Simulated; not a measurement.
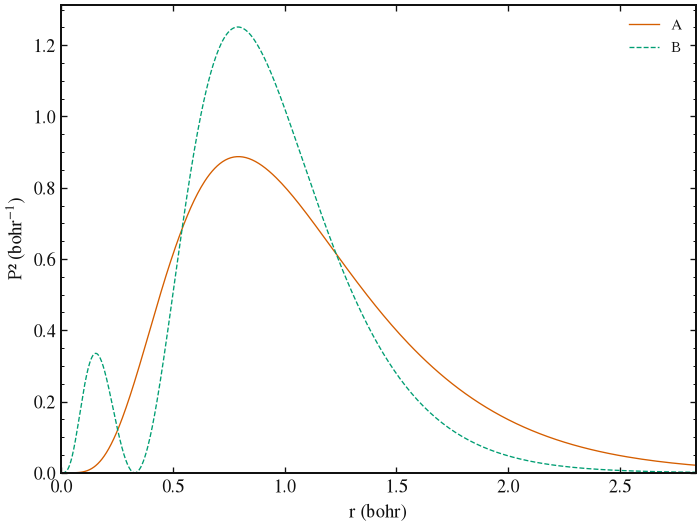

System: the Cr³⁺ ion, configuration [Ar] 3d3 (high spin). Computed with the in-house radial solver: scalar-relativistic Kohn-Sham, r2SCAN, spin-polarised, spherical densities, finite nucleus.

The plot shows the radial probability densities P² of 3p up and 3d up.

Question: Which curve belongs to which orbital?

Answer: A is 3d up; B is 3p up. 3p up: outer maximum at 0.791 bohr, ⟨r⟩ = 0.937 bohr, 1 node, eigenvalue −87.0 eV; 3d up: outer maximum at 0.793 bohr, ⟨r⟩ = 1.09 bohr, 0 nodes, eigenvalue −40.5 eV.

Timing: the run behind this took 0.1 s (wall time) on one thread (processor not recorded).
